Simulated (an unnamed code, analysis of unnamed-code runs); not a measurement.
# O_C-V_Si (0) in a 64-atom cell of SiC (F-43m)

Aim: the structure, spin and electronic states of O_C-V_Si in SiC (F-43m) with charge 0. The model is a cell of 64 host atoms with 1 site emptied and 1 O put on a site of the host.

Method: plane-wave PAW DFT, LDA; relaxation and single points of a defect supercell, in the unnamed code.

### Step 1. Set-up

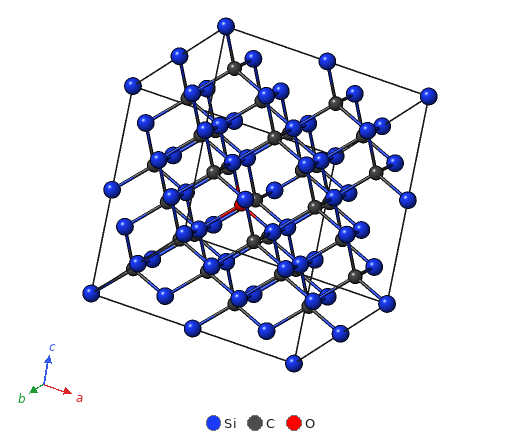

The starting structure, seen from a free direction (silicon blue, carbon dark grey, oxygen red). Bonds to atoms that aren't drawn are left out. Some periodic images of atoms are drawn too.

The cell holds 63 atoms: 31 Si, 31 C and 1 O. Cell: a = 8.658 Å, b = 8.658 Å, c = 8.658 Å, α = 90.0°, β = 90.0°, γ = 90.0°. It derives from SiC (space group F-43m). Nearest the centre at fractional (0.500, 0.500, 0.500): C31 at 1.87 Å, C46 at 1.87 Å, C53 at 1.87 Å, O8 at 1.87 Å, Si27 at 3.06 Å, Si28 at 3.06 Å, Si19 at 3.06 Å, Si12 at 3.06 Å.

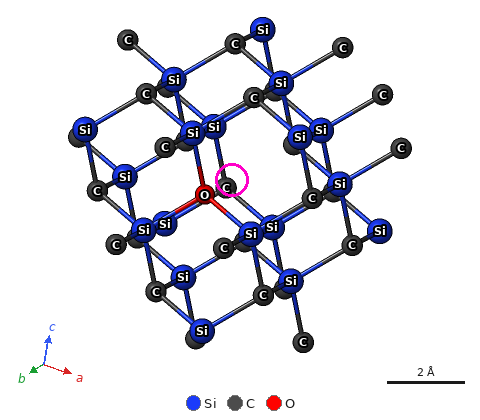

The atoms within 5 Å of the centre. A ring marks the centre wherever it is empty.

The host's dielectric constants go in as inputs: 7.01 for the electrons alone, 10.34 with the ions, computed on the host (DFPT, PBEsol, on the LDA cell), and a cell off the functional's own equilibrium shifts the ionic part.

The cell's shortest repeat is 8.7 Å.

The total moment is held at 2 μB.

### Step 2. Geometry, LDA

Each atom starts 0.05 Å or so off its site in a random direction: a symmetric start keeps its symmetry, and would miss off-centre moves and Jahn–Teller distortions. Forces are taken at the zone centre alone. The moment is locked at 2 μB to get this spin state; other moments, where tried, are runs of their own.

Input file q0_M2.relax_smeared/input.yaml:

```yaml
crystal:
  lattice:
    - [8.65794547, 0.0, 0.0]
    - [0.0, 0.0, -8.65794547]
    - [0.0, 8.65794547, 0.0]
  atoms:
    - { symbol: Si, position: [0.0, 0.0, 0.0] }
    - { symbol: Si, position: [0.0, 0.25, 0.25] }
    - { symbol: Si, position: [0.25, 0.0, 0.25] }
    - { symbol: Si, position: [0.25, 0.25, 0.0] }
    - { symbol: C, position: [0.125, 0.125, 0.375] }
    - { symbol: C, position: [0.125, 0.375, 0.125] }
    - { symbol: C, position: [0.375, 0.125, 0.125] }
    - { symbol: O, position: [0.375, 0.375, 0.375] }
    - { symbol: Si, position: [0.0, 0.0, 0.5] }
    - { symbol: Si, position: [0.0, 0.25, 0.75] }
    - { symbol: Si, position: [0.25, 0.0, 0.75] }
    - { symbol: Si, position: [0.25, 0.25, 0.5] }
    - { symbol: C, position: [0.125, 0.125, 0.875] }
    - { symbol: C, position: [0.125, 0.375, 0.625] }
    - { symbol: C, position: [0.375, 0.125, 0.625] }
    - { symbol: C, position: [0.375, 0.375, 0.875] }
    - { symbol: Si, position: [0.0, 0.5, 0.0] }
    - { symbol: Si, position: [0.0, 0.75, 0.25] }
    - { symbol: Si, position: [0.25, 0.5, 0.25] }
    - { symbol: Si, position: [0.25, 0.75, 0.0] }
    - { symbol: C, position: [0.125, 0.625, 0.375] }
    - { symbol: C, position: [0.125, 0.875, 0.125] }
    - { symbol: C, position: [0.375, 0.625, 0.125] }
    - { symbol: C, position: [0.375, 0.875, 0.375] }
    - { symbol: Si, position: [0.0, 0.5, 0.5] }
    - { symbol: Si, position: [0.0, 0.75, 0.75] }
    - { symbol: Si, position: [0.25, 0.5, 0.75] }
    - { symbol: Si, position: [0.25, 0.75, 0.5] }
    - { symbol: C, position: [0.125, 0.625, 0.875] }
    - { symbol: C, position: [0.125, 0.875, 0.625] }
    - { symbol: C, position: [0.375, 0.625, 0.625] }
    - { symbol: C, position: [0.375, 0.875, 0.875] }
    - { symbol: Si, position: [0.5, 0.0, 0.0] }
    - { symbol: Si, position: [0.5, 0.25, 0.25] }
    - { symbol: Si, position: [0.75, 0.0, 0.25] }
    - { symbol: Si, position: [0.75, 0.25, 0.0] }
    - { symbol: C, position: [0.625, 0.125, 0.375] }
    - { symbol: C, position: [0.625, 0.375, 0.125] }
    - { symbol: C, position: [0.875, 0.125, 0.125] }
    - { symbol: C, position: [0.875, 0.375, 0.375] }
    - { symbol: Si, position: [0.5, 0.0, 0.5] }
    - { symbol: Si, position: [0.5, 0.25, 0.75] }
    - { symbol: Si, position: [0.75, 0.0, 0.75] }
    - { symbol: Si, position: [0.75, 0.25, 0.5] }
    - { symbol: C, position: [0.625, 0.125, 0.875] }
    - { symbol: C, position: [0.625, 0.375, 0.625] }
    - { symbol: C, position: [0.875, 0.125, 0.625] }
    - { symbol: C, position: [0.875, 0.375, 0.875] }
    - { symbol: Si, position: [0.5, 0.5, 0.0] }
    - { symbol: Si, position: [0.5, 0.75, 0.25] }
    - { symbol: Si, position: [0.75, 0.5, 0.25] }
    - { symbol: Si, position: [0.75, 0.75, 0.0] }
    - { symbol: C, position: [0.625, 0.625, 0.375] }
    - { symbol: C, position: [0.625, 0.875, 0.125] }
    - { symbol: C, position: [0.875, 0.625, 0.125] }
    - { symbol: C, position: [0.875, 0.875, 0.375] }
    - { symbol: Si, position: [0.5, 0.75, 0.75] }
    - { symbol: Si, position: [0.75, 0.5, 0.75] }
    - { symbol: Si, position: [0.75, 0.75, 0.5] }
    - { symbol: C, position: [0.625, 0.625, 0.875] }
    - { symbol: C, position: [0.625, 0.875, 0.625] }
    - { symbol: C, position: [0.875, 0.625, 0.625] }
    - { symbol: C, position: [0.875, 0.875, 0.875] }
  host:
    repeats: [2, 2, 2]
    atoms:
      - { symbol: Si, position: [0.0, 0.0, 0.0] }
      - { symbol: Si, position: [0.0, 0.5, 0.5] }
      # ... 6 more atoms of the perfect host
basis:
  ecutwfc: 420
  xc_grid: 2
hamiltonian:
  xc: lda
kpoints:
  mp_grid: { grid: [1, 1, 1] }
magnetization:
  spin_polarized: true
  initial_magnetization: 2
  spin_locking: { lock_magnetization: hard }
scf:
  occupations: { method: fermi_dirac, width: 0.01 }
  max_iter: 100
output:
  forces: true
  charged_corrections:
    epsilon: 7.01
    static_epsilon: 10.34
    defect_position: [0.5, 0.5, 0.5]
relax:
  f_tol: 0.01
  max_steps: 80
  random_displacement: { amplitude: 0.05, seed: 4305 }
checkpoint:
  write: "../q0_M2.relax_smeared.run"
  compress: false
  write_wavefunctions: true
  write_every: 100000
```

Started as:

```console
$ dft run input.yaml --threads 4 --pin off --max-ram 8478MiB --backend cpu --events-out ev --progress --plain --runs-dir out
```

Numbers of over 12 decimals in the logs are rounded to 6 here.

The log of the run:

```text
[... repeated set-up lines and file paths are left out, and long positions are rounded to six places ...]
Engine: dft, aarch64-unknown-linux-gnu
Pseudopotentials: kind: paw
Pseudopotential: Si, paw, valence charge 4, recommended cutoff 420 eV (normal), Si.paw
Pseudopotential: C, paw, valence charge 4, recommended cutoff 420 eV (normal), C.paw
Pseudopotential: O, paw, valence charge 6, recommended cutoff 420 eV (normal), O.paw
Functional definition: SPW92
  exchange = slater_x
  correlation = pw_c
Crystal: 63 atoms, lattice volume = 649.000 Å³
Basis set: ecut = 420 eV, 12797 PW (Γ), exchange–correlation on 120×120×120 points (8 copies of the dense FFT grid, shifted against one another)
Bands: 191, of which v1, the nominal top of the filled ones, is band 127 counted from 1 (126 counted from 0)
Symmetry: 1 space group operations
k-points: 1
Non-local potential: Si, projectors of the file, l = 0: 2, l = 1: 2, l = 2: 2
Non-local potential: C, projectors of the file, l = 0: 2, l = 1: 2, l = 2: 1
Non-local potential: O, projectors of the file, l = 0: 2, l = 1: 2, l = 2: 1
PAW form: soft (Blöchl's): semilocal exchange-correlation on the pseudo side does not see the compensation charge
PAW frozen core: Si, regenerated for the run's functional, and the local potential with it (the file was generated under x = pbe(κ = 0.804, μ = 0.219515), c = pbe(β = 0.066725))
PAW frozen core: C, regenerated for the run's functional, and the local potential with it (the file was generated under x = pbe(κ = 0.804, μ = 0.219515), c = pbe(β = 0.066725))
PAW frozen core: O, regenerated for the run's functional, and the local potential with it (the file was generated under x = pbe(κ = 0.804, μ = 0.219515), c = pbe(β = 0.066725))
PAW one-centre angular grid: Si, 110 points (default); XC on 64 Gauss nodes
PAW one-centre angular grid: C, 110 points (default); XC on 64 Gauss nodes
PAW one-centre angular grid: O, 110 points (default); XC on 64 Gauss nodes
Initial density: superposition of atomic densities (chi_scale 0.1, normalization cell, long waves kept (reshape's long-wave potential 0.52 eV rms))
Starting moments: Σ|m| = 2 μB on 63 of 63 sites
Initial wavefunctions: pseudopotential atomic-orbital guess
Functional: x = slater, c = lda
SCF iter   1: F=—  HF=-27032.151551 eV  |F-HF|=—  |Δ(HF+E_count)|=         —  Δρ=8.69e-2 (↑8.28e-2 ↓8.69e-2)  dr2=2.64e2  dr2_m=4.09e-1  M=2.000 μB ∫|m|=2.008 μB  β_m=0.30  ethr=3.10e-3  ⟨swp⟩=6.0  Hψ=1746  notcnv=0  defer=56
preconditioner: auto → Resta (q_TF=auto, 2.333 Å⁻¹)  ε∞=4.2  [insulator: Δε(μ)=0.235 eV  Ē_g=12.899 eV  σ=0.010 eV  W_gap=1.00  n_scr=146 (ndim 8)  ℏωp=23.2 eV  f_vac=0.000  D(μ)=0.00/eV (n_scr^D=0)  ε∞_Penn≈4.2]
spin=Collinear: Resta preconditioning applied to the charge; magnetization (m = ρ↑ − ρ↓) channel mixes plain (no charge-response kernel on spin).
SCF iter   2: F=—  HF=-26982.450857 eV  |F-HF|=—  |Δ(HF+E_count)|=    4.97e1  Δρ=4.54e-2 (↑4.46e-2 ↓4.54e-2)  dr2=6.31e1  dr2_m=3.44e-1  M=2.000 μB ∫|m|=2.031 μB  β_m=0.41  ethr=3.10e-3  ⟨swp⟩=3.5  Hψ=863  notcnv=0  defer=116
SCF iter   3: F=—  HF=-26965.022012 eV  |F-HF|=—  |Δ(HF+E_count)|=    1.74e1  Δρ=1.90e-2 (↑1.90e-2 ↓1.84e-2)  dr2=9.29e0  dr2_m=5.85e-2  M=2.000 μB ∫|m|=2.095 μB  β_m=0.42  ethr=3.10e-3  ⟨swp⟩=3.5  Hψ=784  notcnv=0  defer=116
SCF iter   4: F=—  HF=-26962.802135 eV  |F-HF|=—  |Δ(HF+E_count)|=    2.22e0  Δρ=8.93e-3 (↑8.93e-3 ↓8.89e-3)  dr2=1.65e0  dr2_m=9.01e-3  M=2.000 μB ∫|m|=2.089 μB  β_m=0.67  ethr=3.10e-3  ⟨swp⟩=3.0  Hψ=622  notcnv=0  defer=116
SCF iter   5: F=—  HF=-26962.337483 eV  |F-HF|=—  |Δ(HF+E_count)|=   4.65e-1  Δρ=2.71e-3 (↑2.71e-3 ↓2.09e-3)  dr2=2.14e-1  dr2_m=3.79e-3  M=2.000 μB ∫|m|=2.098 μB  β_m=0.67  ethr=6.48e-4  ⟨swp⟩=3.5  Hψ=636  notcnv=0  defer=116
SCF iter   6: F=—  HF=-26962.323844 eV  |F-HF|=—  |Δ(HF+E_count)|=   1.36e-2  Δρ=1.76e-3 (↑1.76e-3 ↓1.21e-3)  dr2=8.38e-2  dr2_m=2.74e-3  M=2.000 μB ∫|m|=2.116 μB  β_m=0.57  ethr=8.42e-5  ⟨swp⟩=4.0  Hψ=569  notcnv=0  defer=116
SCF iter   7: F=—  HF=-26962.312038 eV  |F-HF|=—  |Δ(HF+E_count)|=   1.18e-2  Δρ=5.53e-4 (↑5.53e-4 ↓5.53e-4)  dr2=5.67e-3  dr2_m=5.62e-4  M=2.000 μB ∫|m|=2.118 μB  β_m=0.70  ethr=3.30e-5  ⟨swp⟩=3.0  Hψ=503  notcnv=0  defer=116
SCF iter   8: F=—  HF=-26962.311806 eV  |F-HF|=—  |Δ(HF+E_count)|=   2.32e-4  Δρ=2.58e-4 (↑2.58e-4 ↓2.39e-4)  dr2=1.43e-3  dr2_m=1.17e-4  M=2.000 μB ∫|m|=2.121 μB  β_m=0.73  ethr=2.23e-6  ⟨swp⟩=3.0  Hψ=537  notcnv=0  defer=116
SCF iter   9: F=—  HF=-26962.311654 eV  |F-HF|=—  |Δ(HF+E_count)|=   1.52e-4  Δρ=7.47e-5 (↑7.47e-5 ↓7.20e-5)  dr2=2.55e-4  dr2_m=2.54e-6  M=2.000 μB ∫|m|=2.123 μB  β_m=0.70  ethr=5.61e-7  ⟨swp⟩=2.0  Hψ=639  notcnv=0  defer=116
SCF iter  10: F=—  HF=-26962.311624 eV  |F-HF|=—  |Δ(HF+E_count)|=   3.01e-5  Δρ=1.86e-5 (↑1.54e-5 ↓1.86e-5)  dr2=6.24e-6  dr2_m=5.42e-7  M=2.000 μB ∫|m|=2.123 μB  β_m=0.75  ethr=1.00e-7  ⟨swp⟩=2.5  Hψ=489  notcnv=0  defer=116
SCF iter  11: F=—  HF=-26962.311624 eV  |F-HF|=—  |Δ(HF+E_count)|=   4.77e-9  Δρ=9.29e-6 (↑9.29e-6 ↓5.28e-6)  dr2=9.71e-7  dr2_m=1.54e-7  M=2.000 μB ∫|m|=2.123 μB  β_m=0.76  ethr=9.84e-10  ⟨swp⟩=4.5  Hψ=912  notcnv=0
SCF iter  12: F=-26962.311624 eV  HF=-26962.311624 eV  |F-HF|=1.48e-7  |Δ(HF+E_count)|=   1.19e-8  Δρ=3.46e-6 (↑3.46e-6 ↓2.58e-6)  dr2=2.11e-7  dr2_m=2.57e-8  M=2.000 μB ∫|m|=2.123 μB  ethr=3.82e-10  ⟨swp⟩=3.0  Hψ=868  notcnv=0
SCF 1 converged in 12 iterations: F = -26962.311624 eV  dr2 = 2.11e-7
  greatest PAW one-centre occupation: 0.859 electrons in one spin orbital (limit 2), on the O atom at site 7 (counted from 0), in its partial waves of l = 0
relax step   1: F+E_penalty+E_count = -26962.31162398 eV  Δ(F+E_penalty+E_count) = +0.000e0 eV  max|allowed force component| = 2.457e0 eV/Å  Δτ_max = 0.0000 Å  (12 SCF iters, dr2 threshold 2.50e-6 eV, accepted)
[... the SCF cycles and remarks between the steps are left out from here to the last step ...]
relax step   2: F+E_penalty+E_count = -26964.54613009 eV  Δ(F+E_penalty+E_count) = -2.235e0 eV  max|allowed force component| = 1.502e0 eV/Å  Δτ_max = 0.1958 Å  (6 SCF iters, dr2 threshold 1.00e-4 eV, accepted)
relax step   3: F+E_penalty+E_count = -26965.39991951 eV  Δ(F+E_penalty+E_count) = -8.538e-1 eV  max|allowed force component| = 1.337e-1 eV/Å  Δτ_max = 0.0867 Å  (6 SCF iters, dr2 threshold 1.00e-4 eV, accepted)
relax step   4: F+E_penalty+E_count = -26965.40761186 eV  Δ(F+E_penalty+E_count) = -7.692e-3 eV  max|allowed force component| = 4.011e-2 eV/Å  Δτ_max = 0.0183 Å  (6 SCF iters, dr2 threshold 1.12e-6 eV, accepted)
relax step   5: F+E_penalty+E_count = -26965.40819591 eV  Δ(F+E_penalty+E_count) = -5.841e-4 eV  max|allowed force component| = 3.524e-3 eV/Å  Δτ_max = 0.0022 Å  (6 SCF iters, dr2 threshold 1.01e-7 eV, accepted)
iter 1 solved again at ethr=2.76e-12 eV; its pass at ethr=3.10e-3 eV (dr2=7.01e-9 eV) is discarded
SCF iter   1: F=—  HF=-26965.408196 eV  |F-HF|=—  |Δ(HF+E_count)|=         —  Δρ=5.41e-7 (↑5.09e-7 ↓5.41e-7)  dr2=7.00e-9  dr2_m=7.68e-11  M=2.000 μB ∫|m|=2.115 μB  β_m=0.30  ethr=2.76e-12  ⟨swp⟩=2.0  Hψ=1238  notcnv=0  defer=116
SCF iter   2: F=-26965.408196 eV  HF=-26965.408196 eV  |F-HF|=7.06e-10  |Δ(HF+E_count)|=  4.07e-10  Δρ=3.77e-7 (↑3.56e-7 ↓3.77e-7)  dr2=3.37e-9  dr2_m=4.18e-11  M=2.000 μB ∫|m|=2.115 μB  ethr=2.76e-12  ⟨swp⟩=2.0  Hψ=644  notcnv=0
SCF 6 converged in 2 iterations: F = -26965.408196 eV  dr2 = 3.37e-9
relax step   6: F+E_penalty+E_count = -26965.40819592 eV  Δ(F+E_penalty+E_count) = -1.561e-9 eV  max|allowed force component| = 3.524e-3 eV/Å  Δτ_max = 0.0000 Å  (2 SCF iters, accepted)
NSCF: frozen V_eff on 1 k-points
the band table was solved once a step of the walk had ended and its energy, with any forces and stress, was formed, with the checks that follow a solve (2088 applications of the Hamiltonian). They found nothing against the state; [...]
SCF converged after 2 iterations
Magnetization: 2.0000 μB (128.0000 up, 126.0000 down)
Absolute magnetization: 2.1182 μB (∫|ρ↑−ρ↓|, with the PAW one-centre terms)
Spin contamination: 0.0070 ħ² per cell (⟨S²⟩ above its minimum at these occupations)
Per-site moments (μB) at R_I (Å): [(7.145647932598453e-5, 0.770824), (-0.00026891, 0.769161), (-0.000268478, 0.769157), [... 60 left out ...]
Free energy (F): -26965.408196 eV
Harris-Foulkes:  -26965.408196 eV  (|F-HF|=7.06e-10)
Internal energy: -26965.408196 eV  (E = F + TS)
E sigma→0 (E₀):  -26965.408196 eV
Fermi energy:    10.182589 (↑ 10.183148, ↓ 9.860654) eV
--- Per-component energies (eV) ---
  E_band       = 813.517234
  E_kinetic    = 4422.926475
  E_local      = -3880.519355  (includes V_loc(G=0)·N_el)
  E_nonlocal   = 1725.915138
  E_hartree    = 1202.261609
  E_xc         = -3324.717427
  E_vxc        = -3491.866547  (∫ρ·V_xc dr)
  E_paw        = -18069.528690  (= ΣΔE_a)
  E_vpaw       = -367.464356  (= ΣTr[D̂ρ^β])
  E_aug_tail   = 0.003052  (compensation charges beyond the density's cutoff)
  E_ewald      = -9046.407979
  E_core_change = 4.658982  (= ΣΔE_core)
  E_smearing   = -0.000000  (= −TS)
  E_closure    = 0.000000  (closes the sum)
  Σ components = -26965.408196   (vs F -26965.408196, Δ=0.00e0)
--- Forces (eV/Å), atoms counted from 1 ---
  atom   1  Si     0.00010670     0.00041139     0.00034181
  atom   2  Si    -0.00211522    -0.00038078     0.00006718
  [... 5 atoms left out ...]
  atom   8  O      0.00325776     0.00303820    -0.00067235
  [... 3 atoms left out ...]
  atom  12  Si    -0.00014095    -0.00037448     0.00069815
  [... 6 atoms left out ...]
  atom  19  Si    -0.00073613    -0.00072354    -0.00309270
  [... 7 atoms left out ...]
  atom  27  Si    -0.00019332     0.00028643    -0.00032149
  atom  28  Si    -0.00045376    -0.00083694    -0.00061260
  [... 2 atoms left out ...]
  atom  31  C     -0.00161208    -0.00039312     0.00093814
  [... 12 atoms left out ...]
  atom  44  Si     0.00100678    -0.00122471     0.00064824
  [... 1 atom left out ...]
  atom  46  C     -0.00096899    -0.00072912     0.00352424
  [... 3 atoms left out ...]
  atom  50  Si    -0.00077468    -0.00083341    -0.00011191
  [... 2 atoms left out ...]
  atom  53  C     -0.00093005    -0.00105867     0.00079069
  [... 10 atoms left out ...]
  max |Σ_I F_I| component: 1.05e-5 eV/Å
--- Band table (eV) ---
  k-point 0 ↑: bands = ["-11.4142", "-6.1701", "-4.7449", "-4.7448", [... 183 left out ...] "17.9827", "18.0182", "18.1101", "18.1179"]
  k-point 0 ↓: bands = ["-11.4101", "-6.1448", "-4.7264", "-4.7263", [... 183 left out ...] "18.0062", "18.0560", "18.1265", "18.1596"]
--- Relaxed structure (6 steps of the walk, 6 accepted, 0 SCFs on fresh bases) ---
  F+E_penalty+E_count = -26965.40819592 eV   max|allowed force component| = 3.524e-3 eV/Å
  atoms:
    - { symbol: Si, position: [-0.000561, 5.699223246686512e-5, 0.000335] }
    - { symbol: Si, position: [-0.001729, 0.250073, 0.250365] }
    [... 5 atoms left out ...]
    - { symbol: O, position: [0.354525, 0.355165, 0.355429] }
    [... 3 atoms left out ...]
    - { symbol: Si, position: [0.246187, 0.246810, 0.500340] }
    [... 6 atoms left out ...]
    - { symbol: Si, position: [0.246193, 0.500029, 0.247088] }
    [... 7 atoms left out ...]
    - { symbol: Si, position: [0.252659, 0.500528, 0.748840] }
    - { symbol: Si, position: [0.252666, 0.748547, 0.500818] }
    [... 2 atoms left out ...]
    - { symbol: C, position: [0.365036, 0.636598, 0.636893] }
    [... 12 atoms left out ...]
    - { symbol: Si, position: [0.747928, 0.253293, 0.500829] }
    [... 1 atom left out ...]
    - { symbol: C, position: [0.635998, 0.365703, 0.636890] }
    [... 3 atoms left out ...]
    - { symbol: Si, position: [0.499922, 0.748553, 0.253566] }
    [... 2 atoms left out ...]
    - { symbol: C, position: [0.636005, 0.636602, 0.365922] }
    [... 10 atoms left out ...]
```

The job ended after 42 s (4 threads of Arm Neoverse V2, shared host; peak memory 0.96 GiB).

Step by step:

```tsv
step	energy less that of the first step (eV)	largest force component (eV/Å)
1	0.0000	2.4571
2	-2.2345	1.5023
3	-3.0883	0.1337
4	-3.0960	0.0401
5	-3.0966	0.0035
6	-3.0966	0.0035
```

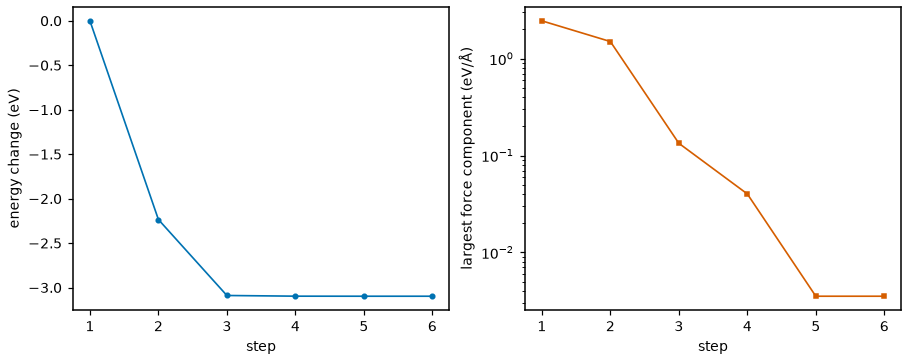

Energy and largest force along the relaxation.

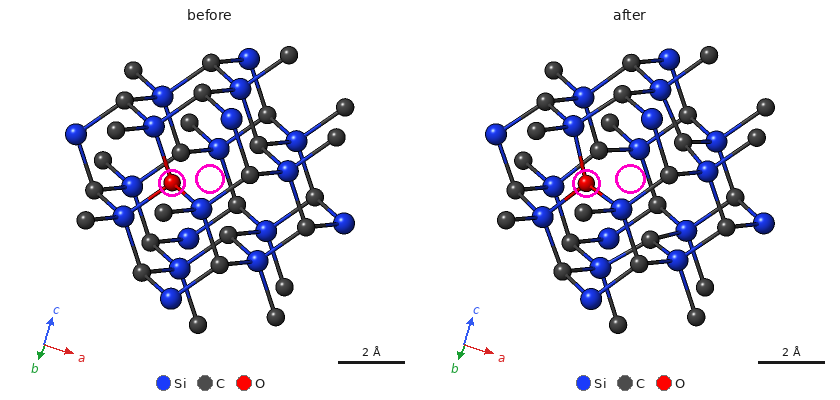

Before and after: the atoms that start within 5 Å of the centre. O8, which moves most, is ringed if it is among them. A ring with no atom in it marks the empty centre.

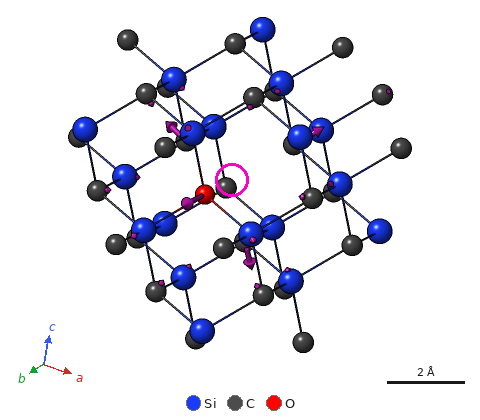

Displacements in the relaxation from the typed sites near the centre, exaggerated, the mean shift taken out; the longest in the cell stands for 0.30 Å. A ring marks the centre wherever it is empty.

The atoms that moved most (Å, from the sites as typed, ahead of the random displacement, the mean shift of all atoms taken out):

```tsv
atom	dx	dy	dz	length
O8	-0.173	-0.173	0.172	0.299
C53	0.100	-0.082	-0.100	0.163
C31	-0.082	0.100	-0.100	0.163
C46	0.100	0.100	0.081	0.163
Si12	-0.028	0.000	0.028	0.040
Si19	-0.028	-0.028	0.000	0.040
Si34	0.000	-0.028	0.028	0.040
C37	-0.028	0.004	-0.027	0.039
```

The largest force component ends at 0.0035 eV/Å, within the tolerance of 0.01 eV/Å. The energy fell by 3.10 eV, counted from the randomly displaced start.

The atoms nearest to the centre after the run:

```tsv
atom	distance (Å)
C53	2.033
C46	2.035
C31	2.042
O8	2.174
Si51	3.027
Si44	3.028
Si50	3.030
Si42	3.034
Si28	3.036
Si27	3.038
Si59	3.052
Si58	3.054
Si57	3.057
```

(Part 1 of 2 ends here.)

[Logs are printed without paths, hosts, clocks, repeated set-up lines and the standing remarks that a program may print on its own settings, such as how far it seeks lower states.]

[Hosts, paths, dates, database ids (printed as entryN), source tags and the programs' standing remarks are cut or masked in the printed files.]

[A defect's name tells the site on which it was built; relaxed atoms can leave that site.]

[For some hosts the program warned that the k-mesh of the response run may be too coarse for force constants and the static dielectric constant; such warnings are not shown here.]
